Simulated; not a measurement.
# CH2Cl2OSi: reading failed and doubtful runs

Aim: try 3 inputs for CH2Cl2OSi as typed, read how each ends, and find what has to change.

The runs use an electronic-structure code, Gaussian basis; the settings change from run to run.

### Step 1. The geometry

The geometry comes from an earlier relaxation with PBE0-D4 in a triple-zeta def2 set; it is a stationary point, not always the lowest conformer.

7 atoms, charge 0, spin multiplicity 1.

Atoms are counted from 1 here; the program's logs count them from 0.

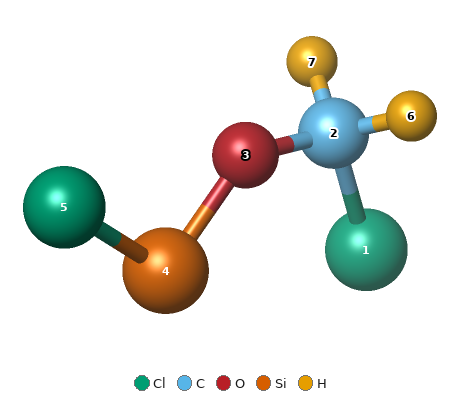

The geometry (chlorine teal, carbon blue, oxygen red, silicon orange, hydrogen amber); atoms are numbered from 1 in the order of the file.

### Step 2. Input 1

in.yaml reads:

```yaml
crystal:
  periodic: [false, false, false]
  atoms:
    - {symbol: Cl, position_ang: [-0.396667, -1.946301, 0.821731]}
    - {symbol: C, position_ang: [0.649045, -0.510839, 0.534922]}
    - {symbol: O, position_ang: [0.057238, 0.462704, -0.230492]}
    - {symbol: Si, position_ang: [-1.449678, 0.524264, -0.924546]}
    - {symbol: Cl, position_ang: [-1.231925, 2.405270, -1.805664]}
    - {symbol: H, position_ang: [0.891094, -0.116157, 1.521033]}
    - {symbol: H, position_ang: [1.542195, -0.886942, 0.037317]}
basis:
  gaussian: {orbitals: cc-pVDZ}
magnetization: {spin_polarized: true, initial_magnetization: 4}
hamiltonian: {xc: {name: PBE0}, dispersion: d3bjatm}
output: {forces: true}
```

Launch:

```
dft run in.yaml --threads 2 --pin off --events-out ev --progress --plain --max-ram 4352MiB
```

Output (excerpt; [...] marks lines left out):

```text
Functional definition: PBE0
  name "PBE0"
  cite "Adamo & Barone, J. Chem. Phys. 110, 6158 (1999) doi:10.1063/1.478522"
  cite "Perdew, Burke & Ernzerhof, Phys. Rev. Lett. 77, 3865 (1996) doi:10.1103/PhysRevLett.77.3865"
  parent pbe
[...]
918 factors; integrals over basis functions are off by at most 1.2e-3 eV
[...]
mean field -36016.88756594 eV, -1323.5962049252 hartree, gradient 1.6e-5 eV, S^2 6.005933; 6 other end points of the search recorded, 0 dependent functions left out
[...]
reference -36016.88759179 eV, -1323.5962058751 hartree; 34, 30 occupied and 58, 62 virtual orbitals, 918 factors
Total energy: -36017.06222280 eV, -1323.6026234462 hartree
Atom 0 at    -0.396667    -1.946301     0.821731 Å, force    -3.523858    -4.889536     0.993295 eV/Å
Atom 1 at     0.649045    -0.510839     0.534922 Å, force     1.397604     5.196099    -2.084967 eV/Å
Atom 2 at     0.057238     0.462704    -0.230492 Å, force     2.943859    -0.741717     1.678127 eV/Å
Atom 3 at    -1.449678     0.524264    -0.924546 Å, force    -2.271481    -0.083005    -0.954662 eV/Å
Atom 4 at    -1.231925     2.405270    -1.805664 Å, force    -0.216171     0.433733    -0.320325 eV/Å
Atom 5 at     0.891094    -0.116157     1.521033 Å, force     0.598589     0.322153     0.883025 eV/Å
Atom 6 at     1.542195    -0.886942     0.037317 Å, force     1.071457    -0.237727    -0.194492 eV/Å
Dipole moment:     0.317052    -0.388703     0.341039 e Å
```

It took 8 s on 2 threads of Arm Neoverse V1, shared host.

**Diagnosis.** The run converged, but a converged run isn't a right one. The spin is set far too high for this molecule. It asks for 4 unpaired electrons; the ground state has 0. Its energy belongs to an excited spin state, not the ground state. To mend it, set initial_magnetization back to that of the ground state.

### Step 3. Input 2

in.yaml reads:

```yaml
crystal:
  periodic: [false, false, false]
  atoms:
    - {symbol: Cl, position_ang: [-0.396667, -1.946301, 0.821731]}
    - {symbol: C, position_ang: [0.649045, -0.510839, 0.534922]}
    - {symbol: O, position_ang: [0.057238, 0.462704, -0.230492]}
    - {symbol: Si, position_ang: [-1.449678, 0.524264, -0.924546]}
    - {symbol: Cl, position_ang: [-1.231925, 2.405270, -1.805664]}
    - {symbol: D, position_ang: [0.891094, -0.116157, 1.521033]}
    - {symbol: H, position_ang: [1.542195, -0.886942, 0.037317]}
basis:
  gaussian: {orbitals: def2-TZVPD}
total_charge: 1
magnetization: {spin_polarized: true, initial_magnetization: 1}
hamiltonian: {xc: {name: B97}}
scf: {lower_state_search: off}
output: {forces: true}
```

Launched as before.

Output:

```text
Error: YAML parse error: error: line 9 column 16: `D` is not an element symbol (H … Og, case-exact)
  --> <input>:9:16
   |
 7 |     - {symbol: Si, position_ang: [-1.449678, 0.524264, -0.924546]}
 8 |     - {symbol: Cl, position_ang: [-1.231925, 2.405270, -1.805664]}
 9 |     - {symbol: D, position_ang: [0.891094, -0.116157, 1.521033]}
   |                ^ `D` is not an element symbol (H … Og, case-exact)
10 |     - {symbol: H, position_ang: [1.542195, -0.886942, 0.037317]}
11 | basis:
   |
```

Wall time 0.05 s (2 threads of Arm Neoverse V1, shared host).

Diagnosis: Refused before any calculation. An element symbol is wrong. It also asks for charge 1 and multiplicity 2, another species or state than the molecule above. Fix: correct the symbol, and set charge and spin to those of the species named.

### Step 4. Input 3

in.yaml reads:

```yaml
crystal:
  periodic: [false, false, false]
  atoms:
    - {symbol: Cl, position_ang: [-0.396667, -1.946301, 0.821731]}
    - {symbol: C, position_ang: [0.649045, -0.510839, 0.534922]}
    - {symbol: Xx, position_ang: [0.057238, 0.462704, -0.230492]}
    - {symbol: Si, position_ang: [-1.449678, 0.524264, -0.924546]}
    - {symbol: Cl, position_ang: [-1.231925, 2.405270, -1.805664]}
    - {symbol: H, position_ang: [0.891094, -0.116157, 1.521033]}
    - {symbol: H, position_ang: [1.542195, -0.886942, 0.037317]}
basis:
  gaussian: {orbitals: "6-31++G**"}
magnetization: {spin_polarized: true, initial_magnetization: 2}
hamiltonian: {xc: {name: B3LYP}, dispersion: d3bj}
scf: {lower_state_search: full}
```

Same command.

Output:

```text
Error: YAML parse error: error: line 6 column 16: `Xx` is not an element symbol (H … Og, case-exact)
 --> <input>:6:16
  |
4 |     - {symbol: Cl, position_ang: [-0.396667, -1.946301, 0.821731]}
5 |     - {symbol: C, position_ang: [0.649045, -0.510839, 0.534922]}
6 |     - {symbol: Xx, position_ang: [0.057238, 0.462704, -0.230492]}
  |                ^ `Xx` is not an element symbol (H … Og, case-exact)
7 |     - {symbol: Si, position_ang: [-1.449678, 0.524264, -0.924546]}
8 |     - {symbol: Cl, position_ang: [-1.231925, 2.405270, -1.805664]}
  |
```

Run time: 0.05 s. Hardware: 2 threads of Arm Neoverse V1, shared host.

**Diagnosis.** The program refused the input. An element symbol is wrong. It also asks for charge 0 and multiplicity 3, another species or state than the molecule above. Cure: correct the symbol, and set charge and spin to those of the species named.

### Step 5. How the tries ended

| input | level | ended | cause | time |
| --- | --- | --- | --- | --- |
| 1 | PBE0/cc-pVDZ | converged | the spin is set far too high for this molecule | 8 s |
| 2 | B97/def2-TZVPD | refused | an element symbol is wrong | 0.05 s |
| 3 | B3LYP/6-31++G** | refused | an element symbol is wrong | 0.05 s |

In words: 1 converged, 2 refused. A refusal costs next to no computing time. The dangerous case is the input that converges on a wrong geometry, charge, spin, basis or grid: often only a look at the input shows it.
